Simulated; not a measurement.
## Field-gradient calculation, with input and output: Ce$_{3}$Al$_{4}$Si$_{6}$

System: Ce$_{3}$Al$_{4}$Si$_{6}$ (P-3m1, 13 atoms in the cell).
Method: DFT, PBE, dispersion d3bjatm, plane waves, PAW, no spin polarisation.

The structure derives from a Materials Project entry. Figures and captions count atoms from 1; the log counts them from 0 in places.

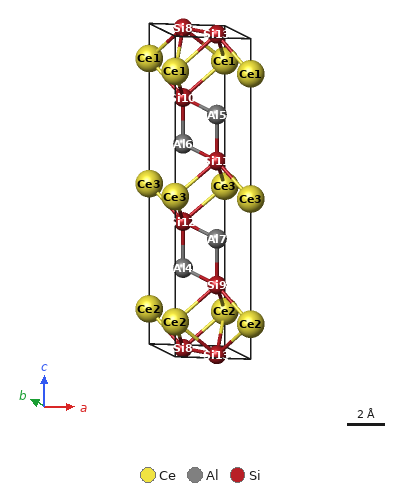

Figure 1. The input geometry (ball-and-stick view of the cell of the calculation, seen slightly off an axis; atoms are numbered from 1 in the order of the input). Near neighbours in the crystal (not all of them lie inside the picture): Ce has 9 Si at 3.05 to 3.11 Å; Ce has 6 Si at 3.01 Å; Al has 4 Si at 2.49 to 2.56 Å; Si has 6 Ce at 3.06 to 3.11 Å and 3 Si at 2.40 Å; Si has 4 Al at 2.49 to 2.56 Å and 3 Ce at 3.01 to 3.05 Å.

Input
```yaml
crystal:
  lattice:
    - [4.1624578397, 0.0, 0.0]
    - [-2.0812289199, 3.6047942314, 0.0]
    - [0.0, 0.0, 17.671569]
  atoms:
    - { symbol: Ce, position: [0.0, 0.0, 0.890764] }
    - { symbol: Ce, position: [0.0, 0.0, 0.109236] }
    - { symbol: Ce, position: [0.0, 0.0, 0.5] }
    - { symbol: Al, position: [0.3333333333, 0.6666666667, 0.252567] }
    - { symbol: Al, position: [0.6666666667, 0.3333333333, 0.747433] }
    - { symbol: Al, position: [0.3333333333, 0.6666666667, 0.640378] }
    - { symbol: Al, position: [0.6666666667, 0.3333333333, 0.359622] }
    - { symbol: Si, position: [0.3333333333, 0.6666666667, 0.002149] }
    - { symbol: Si, position: [0.6666666667, 0.3333333333, 0.21531] }
    - { symbol: Si, position: [0.3333333333, 0.6666666667, 0.78469] }
    - { symbol: Si, position: [0.6666666667, 0.3333333333, 0.60247] }
    - { symbol: Si, position: [0.3333333333, 0.6666666667, 0.39753] }
    - { symbol: Si, position: [0.6666666667, 0.3333333333, 0.997851] }
kpoints:
  mp_grid: { grid: [9, 9, 2] }
scf:
  occupations: { method: fermi_dirac, width: 0.05 }
hamiltonian:
  xc: pbe
  pseudopotentials: { kind: paw, frozen_core: stored }
  dispersion: d3bjatm
output:
  forces: true
  stress: true
  populations: true
  efg: { quadrupole_moments_barn: { Al: 0.1466 } }
accuracy: low
```

Hardware: 1 thread of AMD EPYC (Zen 5), 64 GiB of memory available, shared host.

Launched with:
```bash
dft run input.yaml --threads 1 --pin off --max-ram 3072MiB --backend cpu --events-out ev --progress --plain --runs-dir out
```

What the program printed
```
Ce: projections on atomic orbitals take those of the free atom [Kr 4d10] 4f1 5s2 5p6 5d1 6s2, of charge +0.00 (hamiltonian.pseudopotentials.projection_atoms); the dataset's partial waves leave at most 1.4e-5 of an orbital's norm unspanned inside its sphere
band count auto-derived: 63 (N_el = 72.0; filled up to band 36; 49 by the electrons, moments and atoms)
Ce: output.efg is read without spin–orbit coupling, which moves field gradients at and beside such atoms by some per cent and up to a factor of two; PAW files take it under magnetization.noncollinear and magnetization.spin_orbit
Engine: dft, x86_64-unknown-linux-gnu
Pseudopotentials: kind: paw
Pseudopotential: Ce, paw, valence charge 12, recommended cutoff 420 eV (normal), Ce.paw
Pseudopotential: Al, paw, valence charge 3, recommended cutoff 420 eV (normal), Al.paw
Pseudopotential: Si, paw, valence charge 4, recommended cutoff 420 eV (normal), Si.paw
Functional definition: PBE
  parameter kappa = 0.804
  parameter beta = 0.06672455060314922
  exchange = pbe_x(kappa = kappa, mu = beta*pi^2/3)
  correlation = pbe_c(beta = beta)
Crystal: 13 atoms, lattice volume = 265.158 Å³
Basis set: ecut = 420 eV, 5141 PW (Γ), exchange–correlation on 60×60×240 points (8 copies of the dense FFT grid, shifted against one another)
Bands: 63, of which v1, the nominal top of the filled ones, is band 36 counted from 1 (35 counted from 0)
Symmetry: 12 space group operations
Space group: P-3m1 (ITA 164), of the structure as read, at distance tolerance 6.4e-5 Å
k-points: 24 of 162
Non-local potential: Ce, projectors of the file, l = 0: 3, l = 1: 2, l = 2: 2, l = 3: 3
Non-local potential: Al, projectors of the file, l = 0: 2, l = 1: 2, l = 2: 1
Non-local potential: Si, projectors of the file, l = 0: 2, l = 1: 2, l = 2: 2
PAW form: soft (Blöchl's): semilocal exchange-correlation on the pseudo side does not see the compensation charge
PAW one-centre angular grid: Ce, 590 points (default); XC on 64 Gauss nodes
PAW one-centre angular grid: Al, 110 points (default); XC on 64 Gauss nodes
PAW one-centre angular grid: Si, 110 points (default); XC on 64 Gauss nodes
Initial density: superposition of atomic densities (neutral atoms: chi_scale 0, normalization atom), corrected by the library's trained network
Initial wavefunctions: pseudopotential atomic-orbital guess
Functional: x = pbe(κ = 0.804, μ = 0.2195149727645171), c = pbe(β = 0.06672455060314922)
SCF iter   1: F=—  HF=-25701.892253 eV  |F-HF|=—  |Δ(HF+E_count)|=         —  Δρ=6.96e-3  dr2=8.45e-1  ethr=1.77e-3  ⟨swp⟩=6.8  Hψ=7109  notcnv=0
preconditioner: auto → Kerker (q_TF=auto, 2.195 Å⁻¹)  [metal: Δε(μ)=0.008 eV  Ē_g=8.595 eV  σ=0.050 eV  W_gap=0.04  n_scr=54 (ndim 8)  ℏωp=18.5 eV  f_vac=0.002  D(μ)=19.07/eV (n_scr^D=218)]
SCF iter   2: F=—  HF=-25701.882357 eV  |F-HF|=—  |Δ(HF+E_count)|=   9.90e-3  Δρ=2.46e-3  dr2=1.31e-1  ethr=1.17e-3  ⟨swp⟩=1.0  Hψ=1752  notcnv=0  defer=3
SCF iter   3: F=—  HF=-25701.879813 eV  |F-HF|=—  |Δ(HF+E_count)|=   2.54e-3  Δρ=1.38e-3  dr2=1.71e-2  ethr=1.82e-4  ⟨swp⟩=2.3  Hψ=1739  notcnv=0  defer=20
SCF iter   4: F=—  HF=-25701.878717 eV  |F-HF|=—  |Δ(HF+E_count)|=   1.10e-3  Δρ=8.35e-4  dr2=4.27e-3  ethr=2.37e-5  ⟨swp⟩=1.1  Hψ=1492  notcnv=0  defer=20
SCF iter   5: F=—  HF=-25701.878563 eV  |F-HF|=—  |Δ(HF+E_count)|=   1.54e-4  Δρ=2.35e-4  dr2=3.19e-4  ethr=5.94e-6  ⟨swp⟩=1.0  Hψ=1488  notcnv=0  defer=20
SCF iter   6: F=—  HF=-25701.878554 eV  |F-HF|=—  |Δ(HF+E_count)|=   8.58e-6  Δρ=7.59e-5  dr2=4.25e-5  ethr=4.43e-7  ⟨swp⟩=1.7  Hψ=1799  notcnv=0  defer=20
SCF iter   7: F=—  HF=-25701.878240 eV  |F-HF|=—  |Δ(HF+E_count)|=   3.14e-4  Δρ=4.80e-5  dr2=1.69e-5  ethr=5.90e-8  ⟨swp⟩=1.9  Hψ=1552  notcnv=0  defer=19
SCF iter   8: F=—  HF=-25701.878241 eV  |F-HF|=—  |Δ(HF+E_count)|=   1.30e-7  Δρ=1.15e-5  dr2=9.04e-7  ethr=2.35e-8  ⟨swp⟩=1.0  Hψ=1488  notcnv=0  defer=19
SCF iter   9: F=—  HF=-25701.878241 eV  |F-HF|=—  |Δ(HF+E_count)|=   9.04e-8  Δρ=6.03e-6  dr2=2.79e-7  ethr=1.26e-9  ⟨swp⟩=2.0  Hψ=2026  notcnv=0  defer=19
SCF iter  10: F=-25701.878241 eV  HF=-25701.878241 eV  |F-HF|=6.08e-10  |Δ(HF+E_count)|=   4.75e-9  Δρ=1.05e-6  dr2=4.77e-9  ethr=1.39e-10  ⟨swp⟩=9.1  Hψ=4865  notcnv=0
SCF 1 converged in 10 iterations: F = -25701.878241 eV  dr2 = 4.77e-9
  greatest PAW one-centre occupation: 0.978 electrons in one spin orbital (limit 2), on the Ce atom at site 1 (counted from 0), in its partial waves of l = 0
```

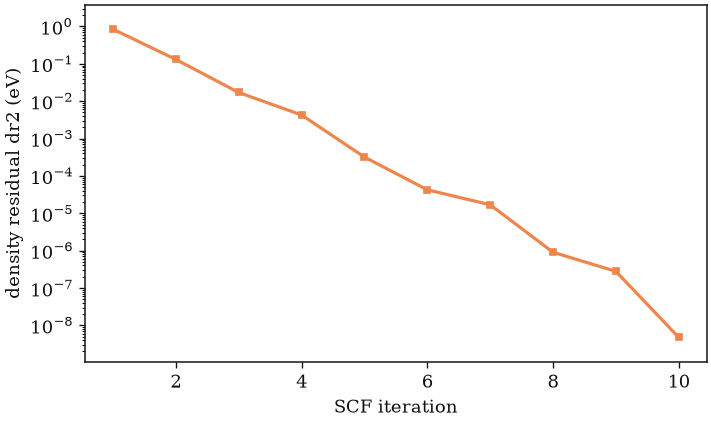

Figure 2. Convergence of the self-consistent field: density residual dr2 against the SCF iteration. The residual falls at every step.

```
SCF converged after 10 iterations
Free energy (F): -25701.878241 eV
Harris-Foulkes:  -25701.878241 eV  (|F-HF|=6.08e-10)
Internal energy: -25701.714988 eV  (E = F + TS)
E sigma→0 (E₀):  -25701.796614 eV
Entropy (-TS):   -0.163253 eV (-12.558 meV/atom)
Fermi energy:    9.916564 eV
--- Per-component energies (eV) ---
  E_band       = -6.663695
  E_kinetic    = 1455.643464
  E_local      = -2181.667868  (includes V_loc(G=0)·N_el)
  E_nonlocal   = 63.468377
  E_hartree    = 861.241682
  E_xc         = -1165.826666
  E_vxc        = -1147.689198  (∫ρ·V_xc dr)
  E_paw        = -21378.191750  (= ΣΔE_a)
  E_vpaw       = 81.099928  (= ΣTr[D̂ρ^β])
  E_aug_tail   = 0.000031  (compensation charges beyond the density's cutoff)
  E_ewald      = -3351.810385
  E_disp       = -4.571873  (pairwise vdW)
  E_smearing   = -0.163253  (= −TS)
  E_closure    = -0.000000  (closes the sum)
  Σ components = -25701.878241   (vs F -25701.878241, Δ=0.00e0)
--- Forces (eV/Å), atoms counted from 1 ---
  atom   1  Ce     0.00000000    -0.00000000    -0.08366418
  atom   2  Ce    -0.00000000     0.00000000     0.08366418
  atom   3  Ce     0.00000000    -0.00000000     0.00000000
  atom   4  Al    -0.00000000     0.00000000     0.01923179
  atom   5  Al     0.00000000    -0.00000000    -0.01923179
  atom   6  Al    -0.00000000     0.00000000    -0.04813137
  atom   7  Al     0.00000000    -0.00000000     0.04813137
  atom   8  Si    -0.00000000    -0.00000000     0.00879955
  atom   9  Si     0.00000000     0.00000000    -0.04313057
  atom  10  Si    -0.00000000     0.00000000     0.04313057
  atom  11  Si     0.00000000    -0.00000000    -0.04405407
  atom  12  Si    -0.00000000     0.00000000     0.04405407
  atom  13  Si     0.00000000     0.00000000    -0.00879955
  max |Σ_I F_I| component: 4.16e-17 eV/Å
--- Stress (GPa, compression-positive) ---
       -2.313004      -0.000000      -0.000000
       -0.000000      -2.313004       0.000000
       -0.000000       0.000000      -2.098297
  P = ⅓ Tr σ = -2.2414 GPa (-22.414 kbar)
--- PAW observables at the nuclei: V_zz in 10²¹ V/m², potentials from the cell's mean, atoms counted from 1 ---
  atom   1  Ce V_zz =    -0.977331   η = 0.0000   by run symmetry: allowed
            electrostatic potential = -10133.085898 V   contact ρ = none
  atom   2  Ce V_zz =    -0.977331   η = 0.0000   by run symmetry: allowed
            electrostatic potential = -10133.085898 V   contact ρ = none
  atom   3  Ce V_zz =    +1.749003   η = 0.0000   by run symmetry: allowed
            electrostatic potential = -10133.141092 V   contact ρ = none
  atom   4  Al V_zz =    +0.005112   η = 0.0000   by run symmetry: allowed   C_q = +0.0181 MHz
            electrostatic potential = -1231.452505 V   contact ρ = none
  atom   5  Al V_zz =    +0.005112   η = 0.0000   by run symmetry: allowed   C_q = +0.0181 MHz
            electrostatic potential = -1231.452505 V   contact ρ = none
  atom   6  Al V_zz =    -0.222053   η = 0.0000   by run symmetry: allowed   C_q = -0.7871 MHz
            electrostatic potential = -1231.492224 V   contact ρ = none
  atom   7  Al V_zz =    -0.222053   η = 0.0000   by run symmetry: allowed   C_q = -0.7871 MHz
            electrostatic potential = -1231.492224 V   contact ρ = none
  atom   8  Si V_zz =    -2.663386   η = 0.0000   by run symmetry: allowed
            electrostatic potential = -1362.580477 V   contact ρ = none
  atom   9  Si V_zz =    -0.096856   η = 0.0000   by run symmetry: allowed
            electrostatic potential = -1363.199290 V   contact ρ = none
  atom  10  Si V_zz =    -0.096856   η = 0.0000   by run symmetry: allowed
            electrostatic potential = -1363.199290 V   contact ρ = none
  atom  11  Si V_zz =    -0.177465   η = 0.0000   by run symmetry: allowed
            electrostatic potential = -1363.240839 V   contact ρ = none
  atom  12  Si V_zz =    -0.177465   η = 0.0000   by run symmetry: allowed
            electrostatic potential = -1363.240839 V   contact ρ = none
  atom  13  Si V_zz =    -2.663386   η = 0.0000   by run symmetry: allowed
            electrostatic potential = -1362.580477 V   contact ρ = none
--- Band table (eV; the first three rows and the last of 24) ---
  k-point 0: bands = ["-24.7442", "-24.6211", "-24.5997", "-7.8802", "-7.7939", "-7.4698", "-7.4042", "-7.4042", "-7.3042", "-7.3042", "-7.2647", "-7.2647", "-1.0134", "-0.5954", "-0.4799", "1.1140", "1.4607", "5.1122", "5.2091", "6.8393", "6.8393", "7.0968", "7.6240", "7.8222", "7.8222", "8.0564", "8.0564", "8.4534", "8.6517", "8.6517", "8.8919", "8.8919", "9.3006", "9.3006", "9.3588", "9.4849", "9.5185", "9.5958", "10.0362", "10.1655", "10.1655", "10.1856", "10.2515", "10.2515", "10.2638", "10.2638", "10.2877", "10.2877", "10.3128", "10.3270", "10.4528", "10.4528", "10.4548", "10.4836", "10.4836", "10.5698", "10.5698", "10.6726", "10.7316", "10.7316", "11.3740", "11.3740", "11.5612"]
  k-point 1: bands = ["-24.7442", "-24.6211", "-24.5997", "-7.8803", "-7.7938", "-7.4698", "-7.4042", "-7.4042", "-7.3042", "-7.3042", "-7.2647", "-7.2647", "-0.9334", "-0.8193", "-0.2975", "0.9642", "1.5898", "4.7276", "6.0252", "6.2705", "6.8396", "6.8396", "7.7920", "7.7920", "8.1420", "8.1420", "8.3069", "8.5078", "8.5078", "8.5553", "8.7057", "9.0189", "9.0189", "9.2643", "9.2643", "9.4453", "9.7043", "9.7668", "9.8737", "10.1656", "10.1656", "10.2437", "10.2437", "10.2724", "10.2724", "10.2851", "10.2877", "10.2919", "10.2919", "10.3297", "10.4528", "10.4528", "10.4548", "10.4600", "10.4600", "10.5533", "10.5533", "10.6717", "10.8652", "10.8652", "11.2052", "11.2052", "11.5135"]
  k-point 2: bands = ["-24.7406", "-24.6173", "-24.5961", "-7.8588", "-7.7787", "-7.4621", "-7.4576", "-7.4162", "-7.3686", "-7.3200", "-7.3171", "-7.2764", "-0.8613", "-0.4891", "-0.3714", "1.2082", "1.5325", "5.2267", "5.3483", "5.8846", "6.7243", "6.8966", "7.0114", "7.1458", "7.6692", "7.7463", "7.8685", "8.0716", "8.3128", "8.4497", "8.8391", "8.8624", "9.2569", "9.4142", "9.5663", "9.6280", "9.7748", "9.8287", "10.0848", "10.1493", "10.1759", "10.2021", "10.2210", "10.2478", "10.2568", "10.2664", "10.2846", "10.3012", "10.3183", "10.3459", "10.3483", "10.4341", "10.4558", "10.4662", "10.4952", "10.7350", "10.7780", "10.9286", "11.1341", "11.1713", "11.2604", "11.4111", "11.5086"]
  k-point 23: bands = ["-24.7091", "-24.5844", "-24.5650", "-7.7238", "-7.7238", "-7.6616", "-7.6616", "-7.6532", "-7.6448", "-7.5728", "-7.5728", "-7.3488", "1.4788", "1.4788", "1.6235", "1.6235", "1.6999", "1.6999", "4.2875", "4.2875", "4.4296", "4.4296", "5.0320", "5.2440", "5.8472", "6.8575", "7.4444", "7.4444", "7.5189", "7.5189", "7.5747", "8.1145", "8.1145", "9.9165", "9.9165", "10.0318", "10.0318", "10.0764", "10.1132", "10.1630", "10.2275", "10.2275", "10.2547", "10.2782", "10.2782", "10.2859", "10.2978", "10.2978", "10.3354", "10.3413", "10.3491", "10.3737", "10.4509", "10.4509", "11.2634", "11.2634", "11.3916", "11.3916", "12.0131", "12.1725", "12.6190", "13.0561", "13.1895"]
--- Löwdin populations: 13 sites ---
  site symbol       q [e]
     0     Ce     11.9281
     1     Ce     11.9281
     2     Ce     11.8622
     3     Al      2.7159
     4     Al      2.7159
     5     Al      2.7116
     6     Al      2.7116
     7     Si      3.9175
     8     Si      4.2888
     9     Si      4.2888
    10     Si      4.2736
    11     Si      4.2736
    12     Si      3.9175
  spilling = 0.006487 (of n_electrons = 72.000000)
```

File populations.tsv
```
# site	symbol	l	j	q
# orbitals = lowdin
# n_electrons = 72.000000
# spilling = 0.006487
# projection_atom_Ce: [Kr 4d10] 4f1 5s2 5p6 5d1 6s2
0	Ce	0_5S	-	1.917573
0	Ce	0_6S	-	0.360371
0	Ce	1_5P	-	5.958362
0	Ce	2_5D	-	2.574144
0	Ce	3_4F	-	1.117618
1	Ce	0_5S	-	1.917573
1	Ce	0_6S	-	0.360371
1	Ce	1_5P	-	5.958362
1	Ce	2_5D	-	2.574144
1	Ce	3_4F	-	1.117618
2	Ce	0_5S	-	1.911996
2	Ce	0_6S	-	0.368479
2	Ce	1_5P	-	5.952771
2	Ce	2_5D	-	2.496397
2	Ce	3_4F	-	1.132574
3	Al	0_3S	-	0.823074
3	Al	1_3P	-	1.892797
4	Al	0_3S	-	0.823074
4	Al	1_3P	-	1.892797
5	Al	0_3S	-	0.812093
5	Al	1_3P	-	1.899477
6	Al	0_3S	-	0.812093
6	Al	1_3P	-	1.899477
7	Si	0_3S	-	1.147807
7	Si	1_3P	-	2.769670
8	Si	0_3S	-	1.189322
8	Si	1_3P	-	3.099448
9	Si	0_3S	-	1.189322
9	Si	1_3P	-	3.099448
10	Si	0_3S	-	1.184166
10	Si	1_3P	-	3.089446
11	Si	0_3S	-	1.184166
11	Si	1_3P	-	3.089446
12	Si	0_3S	-	1.147807
12	Si	1_3P	-	2.769670
```

Key numbers

```json
{"quantity": "outcome", "value": "converged"}
{"quantity": "space group (tolerance 0.01 Å)", "value": "P-3m1 (164)"}
{"quantity": "electrons treated", "value": "72"}
{"quantity": "free energy", "value": "−25701.8782 eV"}
{"quantity": "Fermi energy", "value": "9.917 eV"}
{"quantity": "pressure", "value": "−2.24 GPa"}
{"quantity": "field gradient V_zz (10²¹ V/m²)", "value": "Ce −0.98, Ce −0.98, Ce 1.75, Al 0.0051, Al 0.0051, Al −0.22, Al −0.22, Si −2.66 (the first 8 of 13 sites)"}
{"quantity": "largest force (length of the vector), held atoms and coordinates included", "value": "0.084 eV/Å"}
{"quantity": "wall time", "value": "11 s"}
{"quantity": "peak memory", "value": "0.75 GiB"}
```

Settings chosen away from the usual ones: hamiltonian.dispersion = "d3bjatm", accuracy = "low". These settings are looser than, or depart from, a standard set-up, so the numbers are not reference values for this system. Warnings of the run: the field gradients leave out spin–orbit coupling. The input asks for low accuracy. The f shell of Ce is treated without spin polarisation, U or localised f states, so volume, moduli and energies can differ much from those of the real material.
